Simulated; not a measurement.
# B₂Ge (quintet): inputs that go wrong

2 inputs are run for B₂Ge (quintet) as typed; the log has to tell whether the result can be used and what must change.

Computed with an electronic-structure code, Gaussian basis. Level: the settings change from run to run.

23 further runs of the same task are left out: 6 that didn't finish, 17 set aside as unsound or not needed. Runs told in other sessions of the task aren't counted.

### Step 1. What is computed

The geometry is a PBE0/def2-TZVP stationary point (not a proven minimum) of the parent state, kept for this charge and spin. No spin-orbit coupling is included. The filled d shell of Ge may be among the frozen orbitals whatever the setting's name suggests.

3 atoms, charge 0, spin multiplicity 5.

Atoms are counted from 1 here; the program's logs count them from 0.

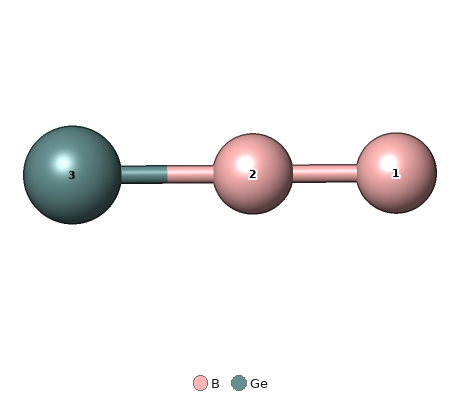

The geometry (boron pink, germanium teal); atoms are numbered from 1 in the order of the file.

### Step 2. Input 1

The input, in.yaml:

```yaml
crystal:
  periodic: [false, false, false]
  atoms:
    - {symbol: B, position_ang: [0.000000, 0.000000, -1.674700]}
    - {symbol: B, position_ang: [0.000000, 0.000000, -0.133200]}
    - {symbol: Ge, position_ang: [0.000000, 0.000000, 1.807900]}
basis:
  gaussian: {orbitals: cc-pVDZ}
magnetization: {spin_polarized: false, initial_magnetization: 4}
hamiltonian: {xc: {name: PBE}}
correlation: {method: mp2, frozen_orbitals: {B: 0}}
output: {forces: true}
```

Started as:

```bash
$ dft run in.yaml --threads 1 --pin off --events-out ev --progress --plain --max-ram 2393MiB
```

Standard output:

```text
Functional definition: PBE
  name "PBE"
  cite "Perdew, Burke & Ernzerhof, Phys. Rev. Lett. 77, 3865 (1996) doi:10.1103/PhysRevLett.77.3865"
  parent pbe
  parameter kappa = 0.804
  parameter beta = 0.06672455060314922
  exchange = pbe_x(kappa = kappa, mu = beta*pi^2/3)
  correlation = pbe_c(beta = beta)
Error: "frozen_orbitals" has no count for Ge
```

It took 0.06 s on 1 thread of Arm Neoverse V2, shared host.

Diagnosis: The run was refused. The frozen-orbital counts are incomplete or too large. Fix: leave frozen_orbitals out, or give each element a count that its core has.

### Step 3. Input 2

The input, in.yaml:

```yaml
crystal:
  periodic: [false, false, false]
  atoms:
    - {symbol: B, position_ang: [0.000000, 0.000000, -1.674700]}
    - {symbol: B, position_ang: [0.000000, 0.000000, -0.133200]}
    - {symbol: Ge, position_ang: [0.000000, 0.000000, 1.807900]}
basis:
  gaussian: {orbitals: cc-pVDZ}
magnetization: {spin_polarized: true, initial_magnetization: 10}
correlation: {method: mp2, electrons: outside_noble_gas}
scf: {lower_state_search: light}
```

Launched as before.

Standard output:

```text
Functional definition: HF
  name "HF"
  cite "Fock, Z. Phys. 61, 126 (1930) doi:10.1007/BF01340294"
  parent pbe
  exchange = exact_x
  correlation = 0
595 factors; integrals over basis functions are off by at most 1.3e-3 eV
mean field evaluation 1: about -57792.0130 eV, gradient 1.0e1 eV
mean field evaluation 2: about -57792.4163 eV, gradient 1.1e1 eV
mean field evaluation 4: about -57793.5933 eV, gradient 6.8e-1 eV
mean field evaluation 8: about -57793.6098 eV, gradient 5.8e-2 eV
mean field evaluation 16: about -57793.6100 eV, gradient 2.0e-6 eV
mean field -57793.60995050 eV, -2123.8759917651 hartree, gradient 2.0e-6 eV, S^2 30.001759; 0 other end points of the search recorded, 0 dependent functions left out
16 core orbitals not correlated: weight in the atoms' cores, before any rotation towards them, 0.999 or more for the frozen orbitals, at most 0.001 for the correlated occupied ones
reference -57793.60995050 eV, -2123.8759917651 hartree; 10, 0 occupied and 29, 39 virtual orbitals, 595 factors
second order -1.35699254 eV of doubles, -0.00000000 eV of singles
Total energy: -57794.96694304 eV, -2123.9258603211 hartree
```

Wall time 0.66 s (1 thread of Arm Neoverse V2, shared host).

What is wrong: The run converged, which proves nothing about the input. Far too many unpaired electrons are asked for. Its energy belongs to the state of multiplicity 11, not to the quintet that was meant. Fix: set initial_magnetization to that of the wanted state.

### Step 4. Summary

```
input               level      ended                                                  cause    time
    1         MP2/cc-pVDZ    refused  the frozen-orbital counts are incomplete or too large  0.06 s
    2  MP2 on UHF/cc-pVDZ  converged          far too many unpaired electrons are asked for  0.66 s
```

1 refused, 1 converged. The input that converges on a wrong geometry or spin is the dangerous one: no error points at it, so geometry and ⟨S²⟩ have to be checked.
